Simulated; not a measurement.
# Mn²⁺ on a Zn site in ZnGeAs2: a ladder of calculations

Wanted: g, the zero-field splitting and the hyperfine couplings of Mn²⁺ on a Zn site in ZnGeAs2.

Method: DFT, PBE+U, plane-wave PAW, PAW set soft_2, collinear spin, scalar-relativistic.

The database entry behind the starting cell differs from later determinations by our own check (old inner coordinate), so it need not match the best structure at ambient conditions.

## Step 1: Set-up

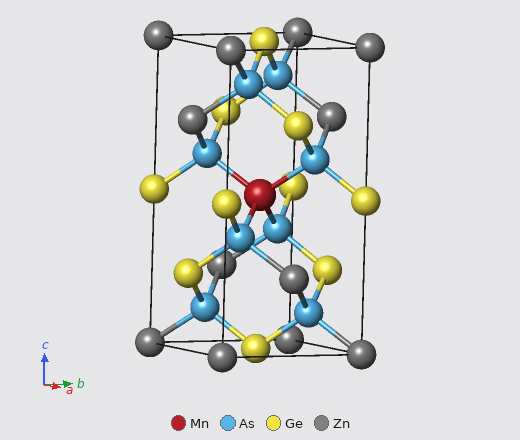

The cell as given, slightly off an axis (manganese red, arsenic blue, germanium yellow, zinc grey). Bonds to atoms that aren't drawn are left out. Some periodic images of atoms are drawn too.

The cell holds 16 atoms: 1 Mn, 8 As, 4 Ge and 3 Zn. Cell: a = 5.670 Å, b = 5.670 Å, c = 11.150 Å, α = 90.0°, β = 90.0°, γ = 90.0°. It derives from ZnGeAs2. Nearest the centre at fractional (0.500, 0.000, 0.250): Mn1 at 0.00 Å, As2 at 2.49 Å, As7 at 2.49 Å, As5 at 2.49 Å, As8 at 2.49 Å, Zn15 at 3.98 Å, Zn16 at 3.98 Å, Ge12 at 3.98 Å.

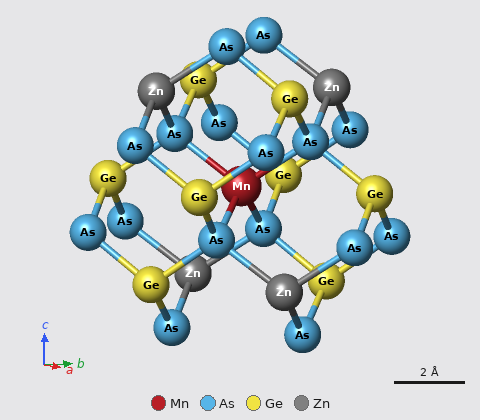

The atoms within 5 Å of the centre.

## Step 2: Relaxing the centre

Bond lengths round the centre set its levels, so the positions are relaxed before any magnetic property is read; the host's cell is kept.

Input file input.yaml:

```yaml
crystal:
  lattice:
    - [-5.67, 0.0, 0.0]
    - [0.0, 5.67, 0.0]
    - [0.0, 0.0, -11.15]
  atoms:
    - { symbol: Mn, position: [0.5, 0.0, 0.25], spin: 5.0 }
    - { symbol: As, position: [0.25, 0.264, 0.125] }
    - { symbol: As, position: [0.75, 0.764, 0.625] }
    - { symbol: As, position: [0.264, 0.75, 0.875] }
    - { symbol: As, position: [0.764, 0.25, 0.375] }
    - { symbol: As, position: [0.25, 0.236, 0.625] }
    - { symbol: As, position: [0.75, 0.736, 0.125] }
    - { symbol: As, position: [0.236, 0.75, 0.375] }
    - { symbol: As, position: [0.736, 0.25, 0.875] }
    - { symbol: Ge, position: [0.0, 0.5, 0.25] }
    - { symbol: Ge, position: [0.5, 0.0, 0.75] }
    - { symbol: Ge, position: [0.5, 0.5, 0.0] }
    - { symbol: Ge, position: [0.0, 0.0, 0.5] }
    - { symbol: Zn, position: [0.0, 0.5, 0.75] }
    - { symbol: Zn, position: [0.5, 0.5, 0.5] }
    - { symbol: Zn, position: [0.0, 0.0, 0.0] }
magnetization:
  spin_polarized: true
kpoints:
  mp_grid: { grid: [2, 2, 1] }
scf:
  lower_state_search: "off"
  occupations: { method: fermi_dirac, width: 0.01 }
hamiltonian:
  xc: pbe
  hubbard: [{ species: Mn, l: d, u_eff: 4 }]
output:
  efg:
    contact_densities: true
    quadrupole_moments_barn: { Mn: 0.33, As: 0.311, Ge: -0.196, Zn: 0.122 }
  forces: true
relax:
  f_tol: 0.03
  max_steps: 40
```

The run is started by

```bash
dft run input.yaml --threads 8 --pin off --max-ram 16384MiB --backend cpu --events-out ev --progress --plain --runs-dir out
```

Numbers of over 12 decimals in the logs are rounded to 6 here.

Log:

```text
[...]
Engine: dft, aarch64-unknown-linux-gnu
Pseudopotentials: kind: paw
Pseudopotential: Mn, paw, valence charge 15, recommended cutoff 420 eV (normal), Mn.paw
Pseudopotential: As, paw, valence charge 15, recommended cutoff 420 eV (normal), As.paw
Pseudopotential: Ge, paw, valence charge 14, recommended cutoff 420 eV (normal), Ge.paw
Pseudopotential: Zn, paw, valence charge 12, recommended cutoff 420 eV (normal), Zn.paw
Functional definition: PBE
  parameter kappa = 0.804
  parameter beta = 0.066725
  exchange = pbe_x(kappa = kappa, mu = beta*pi^2/3)
  correlation = pbe_c(beta = beta)
Crystal: 16 atoms, lattice volume = 358.460 Å³
Basis set: ecut = 420 eV, 7017 PW (Γ), exchange–correlation on 80×80×150 points (8 copies of the dense FFT grid, shifted against one another)
Bands: 140, of which v1, the nominal top of the filled ones, is band 114 counted from 1 (113 counted from 0)
Symmetry: 4 space group operations
Space group: P-4 (ITA 81), of the structure as read, at distance tolerance 7.1e-5 Å
Magnetic group: BNS 81.33 (UNI 693), of the structure as read, at distance tolerance 7.1e-5 Å
k-points: 3 of 4
Non-local potential: Mn, projectors of the file, l = 0: 3, l = 1: 2, l = 2: 3, l = 3: 1
Non-local potential: As, projectors of the file, l = 0: 2, l = 1: 2, l = 2: 3, l = 3: 1
Non-local potential: Ge, projectors of the file, l = 0: 2, l = 1: 2, l = 2: 3, l = 3: 1
Non-local potential: Zn, projectors of the file, l = 0: 2, l = 1: 2, l = 2: 3, l = 3: 1
PAW form: soft (Blöchl's): semilocal exchange-correlation on the pseudo side does not see the compensation charge
[...]
atom  16  Zn     0.00000000    -0.00000000     0.01148943
  max |Σ_I F_I| component: 4.96e-18 eV/Å
--- PAW observables at the nuclei: V_zz in 10²¹ V/m², potentials from the cell's mean, atoms counted from 1 ---
  atom   1  Mn V_zz =    +0.731130   η = 0.0000   by run symmetry: allowed   C_q = +5.8340 MHz
            electrostatic potential = -3027.805175 V   contact ρ = 87792.024860 e/Å³   contact ρ_s (e/Å³): all electrons -1.830888, valence +7.118740
[...]
atom  10  Ge V_zz =    -0.995735   η = 0.0000   by run symmetry: allowed   C_q = +4.7190 MHz
            electrostatic potential = -4320.840487 V   contact ρ = 210249.881481 e/Å³   contact ρ_s (e/Å³): all electrons +0.843451, valence +0.828088
[...]
Occupation matrices written to <dir>
--- Relaxed structure (4 steps of the walk, 4 accepted, 0 SCFs on fresh bases) ---
  F+E_penalty+E_count = -69884.08309518 eV   max|allowed force component| = 2.891e-2 eV/Å
  atoms:
    - { symbol: Mn, position: [0.500000, 0, 0.25] }
    - { symbol: As, position: [0.244924, 0.257972, 0.121440] }
    - { symbol: As, position: [0.749021, 0.751914, 0.625935] }
    - { symbol: As, position: [0.251914, 0.750979, 0.874065] }
    - { symbol: As, position: [0.757972, 0.255076, 0.378560] }
    - { symbol: As, position: [0.250979, 0.248086, 0.625935] }
    - { symbol: As, position: [0.755076, 0.742028, 0.121440] }
    - { symbol: As, position: [0.242028, 0.744924, 0.378560] }
    - { symbol: As, position: [0.748086, 0.249021, 0.874065] }
    - { symbol: Ge, position: [0, 0.500000, 0.25] }
    - { symbol: Ge, position: [0.500000, 0, 0.75] }
    - { symbol: Ge, position: [0.500000, 0.500000, -0.00219944] }
    - { symbol: Ge, position: [-1.6360814537981954e-19, 0, 0.502199] }
    - { symbol: Zn, position: [0, 0.500000, 0.75] }
    - { symbol: Zn, position: [0.500000, 0.500000, 0.501737] }
    - { symbol: Zn, position: [2.661009824476247e-19, 0, -0.00173699] }
[key lines of the parts left out:]
SCF converged after 4 iterations
Magnetization: 5.0000 μB (116.0000 up, 111.0000 down)
Free energy (F): -69884.083095 eV
Fermi energy:    8.859497 eV
```

Run time: 13 s. Hardware: 8 threads of Arm Neoverse V1, shared host; peak memory 1.6 GiB.

The steps of the relaxation:

```
step  energy less that of the first step (eV)  largest force component (eV/Å)
   1                                   0.0000                          0.7439
   2                                  -0.1635                          0.1265
   3                                  -0.1686                          0.0290
   4                                  -0.1686                          0.0289
```

Forces are held to the 4 operations that the run works with; a distortion that breaks them can't arise in this run.

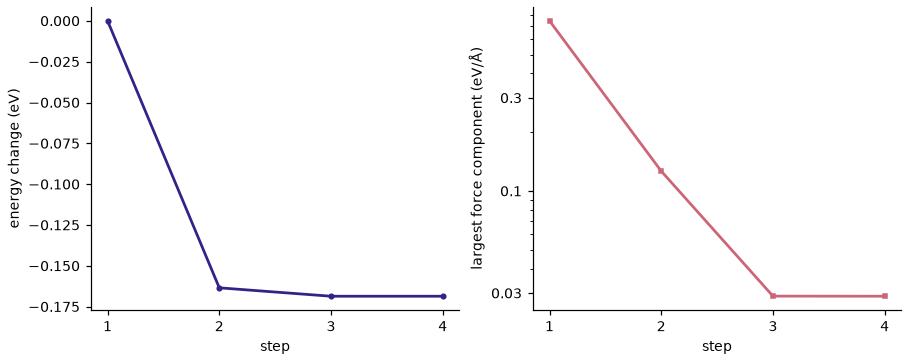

Energy and largest force along the relaxation.

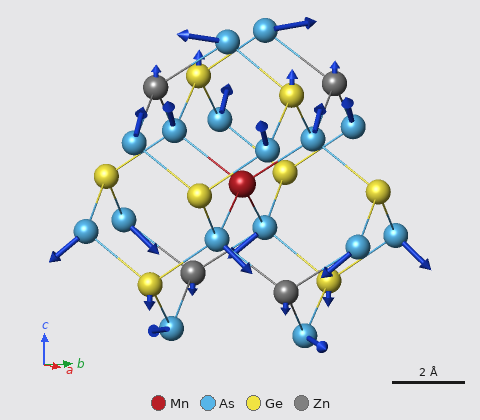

Displacements in the relaxation near the centre, exaggerated; the longest in the cell stands for 0.07 Å.

The atoms that moved most (Å):

```
atom      dx      dy      dz  length
 As4   0.069   0.006   0.010   0.070
 As3   0.006  -0.069  -0.010   0.070
 As6  -0.006   0.069  -0.010   0.070
 As9  -0.069  -0.006   0.010   0.070
 As8  -0.034  -0.029  -0.040   0.060
 As5   0.034   0.029  -0.040   0.060
 As2   0.029  -0.034   0.040   0.060
 As7  -0.029   0.034   0.040   0.060
```

The relaxation ends 11 meV an atom lower, with a largest force component of 0.029 eV/Å.

## Step 3: Spin density and spin-orbit coupling

One collinear run gives the spin density, also at the nuclei; a second pass then couples the two spin channels by spin-orbit coupling for several directions of the moment, which gives orbital moments and direction energies. U = 4 eV on Mn is meant to offset the tendency of semilocal functionals to spread the spin.

Input file input.yaml:

```yaml
crystal:
  lattice:
    - [-5.67, 0.0, 0.0]
    - [0.0, 5.67, 0.0]
    - [0.0, 0.0, -11.15]
  atoms:
    - { symbol: Mn, position: [0.5, 0.0, 0.25], spin: 4.23 }
    - { symbol: As, position: [0.2449240687, 0.2579717633, 0.1214400164] }
    - { symbol: As, position: [0.7490213852, 0.751914471, 0.6259352771] }
    - { symbol: As, position: [0.251914471, 0.7509786148, 0.8740647229] }
    - { symbol: As, position: [0.7579717633, 0.2550759313, 0.3785599836] }
    - { symbol: As, position: [0.2509786148, 0.248085529, 0.6259352771] }
    - { symbol: As, position: [0.7550759313, 0.7420282367, 0.1214400164] }
    - { symbol: As, position: [0.2420282367, 0.7449240687, 0.3785599836] }
    - { symbol: As, position: [0.748085529, 0.2490213852, 0.8740647229] }
    - { symbol: Ge, position: [0.0, 0.5, 0.25] }
    - { symbol: Ge, position: [0.5, 0.0, 0.75] }
    - { symbol: Ge, position: [0.5, 0.5, -0.0021994354] }
    - { symbol: Ge, position: [0.0, 0.0, 0.5021994354] }
    - { symbol: Zn, position: [0.0, 0.5, 0.75] }
    - { symbol: Zn, position: [0.5, 0.5, 0.5017369947] }
    - { symbol: Zn, position: [0.0, 0.0, -0.0017369947] }
magnetization:
  spin_polarized: true
kpoints:
  mp_grid: { grid: [3, 3, 2] }
scf:
  lower_state_search: "off"
  occupations: { method: fermi_dirac, width: 0.01 }
hamiltonian:
  xc: pbe
  hubbard: [{ species: Mn, l: d, u_eff: 4 }]
output:
  efg:
    contact_densities: true
    quadrupole_moments_barn: { Mn: 0.33, As: 0.311, Ge: -0.196, Zn: 0.122 }
  forces: true
  eigenstates:
    nscf_kmesh: { grid: [3, 3, 2] }
    top_band: c131
    magnetocrystalline_anisotropy:
      directions: [[1, 0, 0], [0, 1, 0], [0, 0, 1], [1, 1, 0], [1, 0, 1], [0, 1, 1]]
# [... lines on directions and stored grids left out ...]
```

Log:

```text
[...]
Crystal: 16 atoms, lattice volume = 358.460 Å³
Basis set: ecut = 420 eV, 7017 PW (Γ), exchange–correlation on 80×80×150 points (8 copies of the dense FFT grid, shifted against one another)
Bands: 139, of which v1, the nominal top of the filled ones, is band 114 counted from 1 (113 counted from 0)
Symmetry: 4 space group operations
[...]
k-points: 6 of 18
[...]
Starting moments: Σ|m| = 4.23 μB on 1 of 16 sites
[...]
SCF iter   1: F=—  HF=-69893.425148 eV  |F-HF|=—  |Δ(HF+E_count)|=         —  Δρ=1.34e-1 (↑3.58e-2 ↓1.34e-1)  dr2=2.01e2  dr2_m=8.97e0  M=1.716 μB ∫|m|=1.771 μB  β_m=0.30  ethr=3.10e-3  ⟨swp⟩=6.0  Hψ=5683  notcnv=0  defer=2
[...]
spin=Collinear: Kerker preconditioning applied to the charge; magnetization (m = ρ↑ − ρ↓) channel mixes plain (no charge-response kernel on spin).
SCF iter   2: F=—  HF=-69888.496264 eV  |F-HF|=—  |Δ(HF+E_count)|=    4.93e0  Δρ=3.91e-2 (↑3.91e-2 ↓3.34e-2)  dr2=1.52e1  dr2_m=1.30e-1  M=4.993 μB ∫|m|=5.072 μB  β_m=0.30  ethr=3.10e-3  ⟨swp⟩=4.0  Hψ=3591  notcnv=0  defer=228
[...]
SCF iter  14: F=-69885.411772 eV  HF=-69885.411772 eV  |F-HF|=1.93e-8  |Δ(HF+E_count)|=   3.04e-7  Δρ=1.42e-6 (↑1.42e-6 ↓1.00e-6)  dr2=2.09e-8  dr2_m=6.61e-10  M=5.000 μB ∫|m|=5.141 μB  ethr=4.41e-11  ⟨swp⟩=14.1  Hψ=11956  notcnv=0
SCF 1 converged in 14 iterations: F = -69885.411772 eV  dr2 = 2.09e-8
[...]
NSCF: frozen V_eff on 6 k-points
Magnetocrystalline anisotropy: 0 of 6 k-points coupled
Magnetocrystalline anisotropy: 6 of 6 k-points coupled
SCF converged after 14 iterations
Magnetization: 5.0000 μB (116.0000 up, 111.0000 down)
Absolute magnetization: 5.1417 μB (∫|ρ↑−ρ↓|, with the PAW one-centre terms)
[...]
Per-site moments (μB) at R_I (Å): [(4.263116, 1.034214), (-0.0082608, 0.999111), (0.00919263, 1.000756), (0.00919263, 1.000756), (-0.0082608, 0.999111), (0.00919263, 1.000756), (-0.0082608, 0.999111), (-0.0082608, 0.999111), (0.00919263, 1.000756), (0.020721, 0.999111), (0.0066477, 1.000756), (0.012480, 0.999869), (0.012480, 0.999869), (0.000961352, 1.008632), (0.00699504, 1.006323), (0.00699504, 1.006323)]
Free energy (F): -69885.411772 eV
[...]
Internal energy: -69885.411771 eV  (E = F + TS)
E sigma→0 (E₀):  -69885.411771 eV
Entropy (-TS):   -0.000001 eV (-0.000 meV/atom)
Fermi energy:    8.828738 eV
[...]
--- Forces (eV/Å), atoms counted from 1 ---
  atom   1  Mn     0.00000000    -0.00000000    -0.00000000
  atom   2  As     0.03630709    -0.08181226     0.01954362
  atom   3  As     0.00366582    -0.10228215    -0.00688248
  atom   4  As     0.10228215     0.00366582     0.00688248
  atom   5  As     0.08181226     0.03630709    -0.01954362
  atom   6  As    -0.00366582     0.10228215    -0.00688248
  atom   7  As    -0.03630709     0.08181226     0.01954362
  atom   8  As    -0.08181226    -0.03630709    -0.01954362
  atom   9  As    -0.10228215    -0.00366582     0.00688248
  atom  10  Ge     0.00000000    -0.00000000    -0.00000000
  atom  11  Ge     0.00000000     0.00000000    -0.00000000
  atom  12  Ge     0.00000000    -0.00000000     0.02986464
  atom  13  Ge     0.00000000     0.00000000    -0.02986464
  atom  14  Zn     0.00000000    -0.00000000    -0.00000000
  atom  15  Zn     0.00000000     0.00000000    -0.00671444
  atom  16  Zn     0.00000000     0.00000000     0.00671444
  max |Σ_I F_I| component: 6.81e-16 eV/Å
[...]
atom   1  Mn V_zz =    +0.825873   η = 0.0000   by run symmetry: allowed   C_q = +6.5899 MHz
[...]
atom  10  Ge V_zz =    -0.198877   η = 0.0000   by run symmetry: allowed   C_q = +0.9425 MHz
[...]
atom  12  Ge V_zz =    +0.675292   η = 0.7246   by run symmetry: allowed   C_q = -3.2004 MHz
[...]
atom  13  Ge V_zz =    +0.675292   η = 0.7246   by run symmetry: allowed   C_q = -3.2004 MHz
[...]
atom  15  Zn V_zz =    +1.104346   η = 0.4957   by run symmetry: allowed   C_q = +3.2578 MHz
[...]
atom  16  Zn V_zz =    +1.104346   η = 0.4957   by run symmetry: allowed   C_q = +3.2578 MHz
[...]
--- Band table (eV; the first three rows and the last of 12) ---
[...]
Occupation matrices written to <dir>
```

The job ended after 2.4 min (8 threads; peak memory 4.6 GiB).

The cell carries 5.00 μB, S = 5/2. Mn (atom 1) has 4 As at 2.51 Å round it and 4.26 μB in its sphere.

Energies and orbital moments by direction:

| direction | energy (meV) | orbital moment (μB) | on atom 1 (μB) |
| --- | --- | --- | --- |
| [1 0 0] | 0.0000 | 0.0023 | 0.0033 |
| [0 1 0] | 0.0000 | 0.0023 | 0.0033 |
| [0 0 1] | -0.0366 | 0.0026 | 0.0042 |
| [1 1 0] | 0.0001 | 0.0023 | 0.0033 |
| [1 0 1] | -0.0183 | 0.0024 | 0.0038 |
| [0 1 1] | -0.0183 | 0.0024 | 0.0038 |

With g(n) = 2.0023 + L(n)/S, L and S summed over the cell's ions (S = 5/2), fitted to a symmetric tensor and averaged over the point group, the principal values are:

g = 2.0033, isotropic.

The direction energies, fitted to a tensor and divided by S(S − 1/2), give D = -0.059 cm⁻¹ (-1.77 GHz).

Isotropic hyperfine couplings from the spin density at the nuclei:

| atom | nucleus | atoms with this value | A_iso (MHz) |
| --- | --- | --- | --- |
| 1 | ⁵⁵Mn | 1 | -52.0 |
| 3 | ⁷⁵As | 4 | 7.5 |
| 2 | ⁷⁵As | 4 | 5.8 |
| 10 | ⁷³Ge | 1 | -5.2 |
| 15 | ⁶⁷Zn | 2 | 3.9 |
| 12 | ⁷³Ge | 2 | -3.7 |
| 11 | ⁷³Ge | 1 | -2.1 |
| 14 | ⁶⁷Zn | 1 | -0.1 |

The ion's own value rests on core polarisation and comes out too small in this program at this level. Outer atoms feel several images of the centre.

(Continued in part 2 of 2.)

[Logs are printed without paths, hosts, clocks, repeated set-up lines and the standing remarks that a program may print on its own settings, such as how far it seeks lower states.]

[Hosts, paths, dates, database ids (printed as entryN), source tags and the programs' standing remarks are cut or masked in the printed files.]

[A later check with an all-electron program, on Mn²⁺ in one crystal, gave about the same coupling, so for Mn the shortfall against experiment is probably not the program's treatment of the core; other ions were not checked so.]
